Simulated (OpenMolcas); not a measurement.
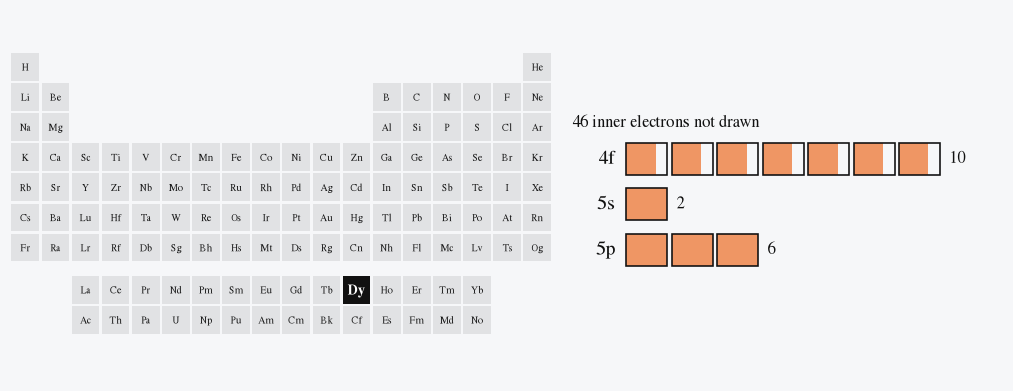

Left, the place of dysprosium in the periodic table; right, the outer shells of the leading configuration of the lowest level: a box for each of the 2l + 1 orbitals, shaded by the share of the shell that is filled, with the electron count at the right.

**Multiconfigurational calculation: Dy²⁺ (part 1 of 2)**

- system: Dy²⁺, among 6 point charges of −1 e at 2.5 Å, trigonal antiprism (D3d), axial distortion 0.89, whose field is part of the energies.
- method: state-averaged CASSCF, active space 10 electrons in the shell 4f, basis ANO-RCC-VDZP, DKH2 scalar Hamiltonian, spin-orbit coupling by RASSI with atomic mean-field integrals (OpenMolcas)

**Results in brief**

- outcome: converged
- energy of the lowest spin-free term: −12148.31424 hartree
- energy of the lowest spin-orbit level: −12148.34421 hartree
- largest spread among components of a term: 0.3 cm⁻¹
- hardware: 1 thread of Arm Neoverse V1, 24 GiB of memory available, shared host
- wall time: 73 s

**Remarks**

Without dynamic correlation the splittings between terms come out too large, often by 20 to 50 %. Caveats: high states of lower spin left out of the spin-orbit mixing; point charges have no covalency; spin-free states above about 43,000 cm⁻¹ are left out of the spin-orbit step.

**Input file**
```
&GATEWAY
Coord
1

Dy 0.0 0.0 0.0
Basis=ANO-RCC-VDZP
Group=XYZ
NoMove
AngMom=0.0 0.0 0.0
AMFI
XField
3 Angstrom 0
0.000000 1.878583 1.649522 -1.000000
1.626901 -0.939292 1.649522 -1.000000
1.626901 0.939292 -1.649522 -1.000000
&SEWARD
&RASSCF
FileOrb=start.orb
Symmetry=1
Spin=5
nActEl=10 0 0
Inactive=15 12
Ras2=0 7
CIRoot=35 35 1
SDav=35
CIMx=300
Iter=120 100
PrWF=0.3
OrbListing=Nothing
MaxOrb=0
>>> COPY $Project.JobIph JOB001
&RASSCF
FileOrb=start.orb
Symmetry=1
Spin=3
nActEl=10 0 0
Inactive=15 12
Ras2=0 7
CIRoot=162 162 1
SDav=210
CIMx=300
Iter=120 100
PrWF=0.3
OrbListing=Nothing
MaxOrb=0
CIOnly
>>> COPY $Project.JobIph JOB002
&RASSCF
FileOrb=start.orb
Symmetry=1
Spin=1
nActEl=10 0 0
Inactive=15 12
Ras2=0 7
CIRoot=162 162 1
SDav=196
CIMx=300
Iter=120 100
PrWF=0.3
OrbListing=Nothing
MaxOrb=0
CIOnly
>>> COPY $Project.JobIph JOB003
&RASSI
NrOfJobIphs=3 32 106 31
1 2 3 4 5 6 7 8 9 10 11 12 13 14 15 16 17 18 19 20 21 22 23 24 25 26 27
28 29 30 31 32
1 2 3 4 5 6 7 8 9 10 11 12 13 14 15 16 17 18 19 20 21 22 23 24 25 26 27
28 29 30 31 32 33 34 35 36 37 38 39 40 41 42 43 44 45 46 47 48 49 50 51
52 53 54 55 56 57 58 59 60 61 62 63 64 65 66 67 68 69 70 71 72 73 74 75
76 77 78 79 80 81 82 83 84 85 86 87 88 89 90 91 92 93 94 95 96 97 98 99
100 101 102 103 104 105 106
1 2 3 4 5 6 7 8 9 10 11 12 13 14 15 16 17 18 19 20 21 22 23 24 25 26 27
28 29 30 31
IphNames
JOB001
JOB002
JOB003
EJob
SpinOrbit
DIPRint=1.0
SOCoupling=1000.0
Subsets=2
Property=9
'ANGMOM' 1 'ANGMOM' 2 'ANGMOM' 3 'MLTPL  1' 1 'MLTPL  1' 2 'MLTPL  1' 3
'AMFI' 1 'AMFI' 2 'AMFI' 3
SOProperty=3
'ANGMOM' 1 'ANGMOM' 2 'ANGMOM' 3
```

The file start.orb holds starting orbitals from an earlier step. A driver script formed the levels outside the program, from RASSI's spin-orbit matrix and the active-space energies, averaged over the components of each term or state.

Launched with:
```bash
OMP_NUM_THREADS=1 MOLCAS_MEM=2252 MOLCAS_PROJECT=a pymolcas a.inp > a.log  # once for each step of the input, in one work folder
```

**The program's output (extracts)**
```
--- SEWARD ---
Basis set label: DY.ANO-RCC...7S6P4D2F1G.

      Electronic valence basis set:
      ------------------
      Associated Effective Charge  66.000000 au
      Associated Actual Charge     66.000000 au
      Nuclear Model: Point charge

      Shell  nPrim  nBasis  Cartesian Spherical Contaminant
         s      25       7        X
         p      22       6        X
         d      15       4                 X
         f      11       2                 X
         g       4       1                 X
                  Relativistic Douglas-Kroll-Hess integrals:
                    - DKH order of Hamiltonian: 2
                    - DKH order of Properties : 0
                  Atomic mean-field integrals
--- RASSCF ---
Wave function specifications:
      -----------------------------

      Number of closed shell electrons          54
      Number of electrons in active shells      10
      Max number of holes in RAS1 space          0
      Max nr of electrons in RAS3 space          0
      Number of inactive orbitals               27
      Number of active orbitals                  7
      Number of secondary orbitals              34
      Spin quantum number                      2.0
      State symmetry                             1
Orbital specifications:
      -----------------------

      Symmetry species                           1   2
                                                ag  au
      Frozen orbitals                            0   0
      Inactive orbitals                         15  12
      Active orbitals                            0   7
      RAS1 orbitals                              0   0
      RAS2 orbitals                              0   7
      RAS3 orbitals                              0   0
      Secondary orbitals                        21  13
      Deleted orbitals                           0   0
      Number of basis functions                 36  32
      Number of CSFs                            35
      Number of root(s) required                35
      Iter CI   SX   CI       RASSCF       Energy    max ROT     max BLB   max BLB  Level Ln srch  Step   QN
          iter iter root      energy       change     param      element    value   shift minimum  type update
 Nr of preliminary CI iterations:   1
      Total energies have been shifted. Add               -12000.00 au
        1   1   12    0  -148.22257476    0.00E+00  -3.13E-02   19  32 2 -1.15E-01*  0.04   0.00    SX    NO
        2   1   10    0  -148.21855528    4.02E-03* -3.53E-02   14  27 2  1.34E-01*  0.00   0.00    SX    NO
        3   1   11    0  -148.20743197    1.11E-02* -4.40E-02   19  32 2 -1.66E-01*  0.09   0.00    SX    NO
        4   1   10    0  -148.19215776    1.53E-02*  5.29E-02   19  32 2  2.06E-01*  0.00   0.00    SX    NO
        5   1   11    0  -148.17215203    2.00E-02*  3.45E-02   19  32 2 -2.39E-01*  0.16   0.45    SX   YES
        6   1   10    0  -148.23616911   -6.40E-02*  6.13E-03   14  27 2  4.76E-02*  0.00   0.84    QN   YES
        7   1   10    0  -148.23867671   -2.51E-03* -5.60E-04   19  32 2 -4.13E-03*  0.00   0.92    QN   YES
        8   1    8    0  -148.23869864   -2.19E-05*  1.27E-04   12  20 1  1.34E-04*  0.00   0.99    QN   YES
        9   1    6    0  -148.23869870   -5.56E-08* -2.62E-05   15  24 2  1.57E-05   0.00   0.90    QN   YES
       10   1    4    0  -148.23869870   -2.25E-09  -7.05E-07    7  23 2 -3.06E-06   0.00   1.00    QN   YES
      Convergence after 10 iterations
       11   1    4    0  -148.23869870    7.28E-12  -7.05E-07   11  24 1  2.34E-07   0.00   1.00    QN   YES
      Natural orbitals and occupation numbers for root  1
      sym 2:   1.446978   1.711128   1.711127   1.000000   1.288873   1.288872   1.553022
      Natural orbitals and occupation numbers for root  2
      sym 2:   1.535499   1.694264   1.694263   1.003419   1.305548   1.305546   1.461462
      Natural orbitals and occupation numbers for root  3
      sym 2:   1.476201   1.477500   1.029237   1.956162   1.029103   1.522447   1.509349
::    RASSCF root number  1 Total energy: -12148.31423717
::    RASSCF root number  2 Total energy: -12148.31423081
::    RASSCF root number  3 Total energy: -12148.31409618
::    RASSCF root number  4 Total energy: -12148.31409618
::    RASSCF root number  5 Total energy: -12148.31378037
::    RASSCF root number  6 Total energy: -12148.31378037
::    RASSCF root number  7 Total energy: -12148.31333020
::    RASSCF root number  8 Total energy: -12148.31328205
::    RASSCF root number  9 Total energy: -12148.31300303
::    RASSCF root number 10 Total energy: -12148.31300303
::    RASSCF root number 11 Total energy: -12148.31280924
::    RASSCF root number 12 Total energy: -12148.31280924
::    RASSCF root number 13 Total energy: -12148.31273935
::    RASSCF root number 14 Total energy: -12148.23955064
::    RASSCF root number 15 Total energy: -12148.23953457
::    RASSCF root number 16 Total energy: -12148.23953457
::    RASSCF root number 17 Total energy: -12148.23899473
::    RASSCF root number 18 Total energy: -12148.23899473
::    RASSCF root number 19 Total energy: -12148.23876167
::    RASSCF root number 20 Total energy: -12148.23741632
::    RASSCF root number 21 Total energy: -12148.23739541
::    RASSCF root number 22 Total energy: -12148.19686225
::    RASSCF root number 23 Total energy: -12148.19665938
::    RASSCF root number 24 Total energy: -12148.19665938
::    RASSCF root number 25 Total energy: -12148.19589295
::    RASSCF root number 26 Total energy: -12148.19589295
::    RASSCF root number 27 Total energy: -12148.19551357
::    RASSCF root number 28 Total energy: -12148.19551357
::    RASSCF root number 29 Total energy: -12148.19538721
::    RASSCF root number 30 Total energy: -12148.19495329
--- RASSCF ---
Wave function specifications:
      -----------------------------

      Number of closed shell electrons          54
      Number of electrons in active shells      10
      Max number of holes in RAS1 space          0
      Max nr of electrons in RAS3 space          0
      Number of inactive orbitals               27
      Number of active orbitals                  7
      Number of secondary orbitals              34
      Spin quantum number                      1.0
      State symmetry                             1
Orbital specifications:
      -----------------------

      Symmetry species                           1   2
                                                ag  au
      Frozen orbitals                            0   0
      Inactive orbitals                         15  12
      Active orbitals                            0   7
      RAS1 orbitals                              0   0
      RAS2 orbitals                              0   7
      RAS3 orbitals                              0   0
      Secondary orbitals                        21  13
      Deleted orbitals                           0   0
      Number of basis functions                 36  32
      Number of CSFs                           210
      Number of root(s) required               162
      Iter CI   SX   CI       RASSCF       Energy    max ROT     max BLB   max BLB  Level Ln srch  Step   QN
          iter iter root      energy       change     param      element    value   shift minimum  type update
 Nr of preliminary CI iterations:   1
        1   1    0    0-12148.13754260    0.00E+00   0.00E+00   19  32 2 -9.83E-03*  0.00   0.00    SX    NO
      Natural orbitals and occupation numbers for root  1
      sym 2:   1.467249   1.431099   1.411810   1.411809   1.413694   1.431098   1.433242
      Natural orbitals and occupation numbers for root  2
      sym 2:   1.462012   1.400148   1.406143   1.412456   1.431578   1.434312   1.453351
      Natural orbitals and occupation numbers for root  3
      sym 2:   1.464446   1.456179   1.402882   1.417280   1.410422   1.432883   1.415910
::    RASSCF root number  1 Total energy: -12148.22492045
::    RASSCF root number  2 Total energy: -12148.22491754
::    RASSCF root number  3 Total energy: -12148.22491754
::    RASSCF root number  4 Total energy: -12148.22490827
::    RASSCF root number  5 Total energy: -12148.22490827
::    RASSCF root number  6 Total energy: -12148.22490067
::    RASSCF root number  7 Total energy: -12148.22484629
::    RASSCF root number  8 Total energy: -12148.22483259
::    RASSCF root number  9 Total energy: -12148.22483259
::    RASSCF root number 10 Total energy: -12148.22479584
::    RASSCF root number 11 Total energy: -12148.22479584
::    RASSCF root number 12 Total energy: -12148.22472413
::    RASSCF root number 13 Total energy: -12148.22472286
::    RASSCF root number 14 Total energy: -12148.22459396
::    RASSCF root number 15 Total energy: -12148.22459396
::    RASSCF root number 16 Total energy: -12148.20086255
::    RASSCF root number 17 Total energy: -12148.20086255
::    RASSCF root number 18 Total energy: -12148.20063826
::    RASSCF root number 19 Total energy: -12148.20063826
::    RASSCF root number 20 Total energy: -12148.20027973
::    RASSCF root number 21 Total energy: -12148.20025616
::    RASSCF root number 22 Total energy: -12148.19979967
::    RASSCF root number 23 Total energy: -12148.19979967
::    RASSCF root number 24 Total energy: -12148.19941472
::    RASSCF root number 25 Total energy: -12148.19941472
::    RASSCF root number 26 Total energy: -12148.19925895
::    RASSCF root number 27 Total energy: -12148.19103655
::    RASSCF root number 28 Total energy: -12148.19103655
::    RASSCF root number 29 Total energy: -12148.19069039
::    RASSCF root number 30 Total energy: -12148.19067740
--- RASSCF ---
Wave function specifications:
      -----------------------------

      Number of closed shell electrons          54
      Number of electrons in active shells      10
      Max number of holes in RAS1 space          0
      Max nr of electrons in RAS3 space          0
      Number of inactive orbitals               27
      Number of active orbitals                  7
      Number of secondary orbitals              34
      Spin quantum number                      0.0
      State symmetry                             1
Orbital specifications:
      -----------------------

      Symmetry species                           1   2
                                                ag  au
      Frozen orbitals                            0   0
      Inactive orbitals                         15  12
      Active orbitals                            0   7
      RAS1 orbitals                              0   0
      RAS2 orbitals                              0   7
      RAS3 orbitals                              0   0
      Secondary orbitals                        21  13
      Deleted orbitals                           0   0
      Number of basis functions                 36  32
      Number of CSFs                           196
      Number of root(s) required               162
      Iter CI   SX   CI       RASSCF       Energy    max ROT     max BLB   max BLB  Level Ln srch  Step   QN
          iter iter root      energy       change     param      element    value   shift minimum  type update
 Nr of preliminary CI iterations:   1
        1   1    0    0-12148.06244081    0.00E+00   0.00E+00   19  32 2 -1.67E-02*  0.00   0.00    SX    NO
      Natural orbitals and occupation numbers for root  1
      sym 2:   1.572031   1.311020   1.582711   1.046368   1.582715   1.311020   1.594136
      Natural orbitals and occupation numbers for root  2
      sym 2:   1.589570   1.339838   1.266796   1.106787   1.783636   1.371195   1.542178
      Natural orbitals and occupation numbers for root  3
      sym 2:   1.515339   1.347605   1.782064   1.108345   1.267540   1.365406   1.613701
::    RASSCF root number  1 Total energy: -12148.17143464
::    RASSCF root number  2 Total energy: -12148.17138809
::    RASSCF root number  3 Total energy: -12148.17138809
::    RASSCF root number  4 Total energy: -12148.17125570
::    RASSCF root number  5 Total energy: -12148.17125570
::    RASSCF root number  6 Total energy: -12148.17107665
::    RASSCF root number  7 Total energy: -12148.17102448
::    RASSCF root number  8 Total energy: -12148.17078799
::    RASSCF root number  9 Total energy: -12148.17078799
::    RASSCF root number 10 Total energy: -12148.17047176
::    RASSCF root number 11 Total energy: -12148.17047176
::    RASSCF root number 12 Total energy: -12148.17009998
::    RASSCF root number 13 Total energy: -12148.17009982
::    RASSCF root number 14 Total energy: -12148.16971077
::    RASSCF root number 15 Total energy: -12148.16971077
::    RASSCF root number 16 Total energy: -12148.16930751
::    RASSCF root number 17 Total energy: -12148.16930751
::    RASSCF root number 18 Total energy: -12148.15470682
::    RASSCF root number 19 Total energy: -12148.15470682
::    RASSCF root number 20 Total energy: -12148.15455751
::    RASSCF root number 21 Total energy: -12148.15391056
::    RASSCF root number 22 Total energy: -12148.15391056
::    RASSCF root number 23 Total energy: -12148.14299511
::    RASSCF root number 24 Total energy: -12148.14299511
::    RASSCF root number 25 Total energy: -12148.14280945
::    RASSCF root number 26 Total energy: -12148.14262722
::    RASSCF root number 27 Total energy: -12148.14176327
::    RASSCF root number 28 Total energy: -12148.14176327
::    RASSCF root number 29 Total energy: -12148.14083778
::    RASSCF root number 30 Total energy: -12148.14083778
```

(Continued in part 2.)
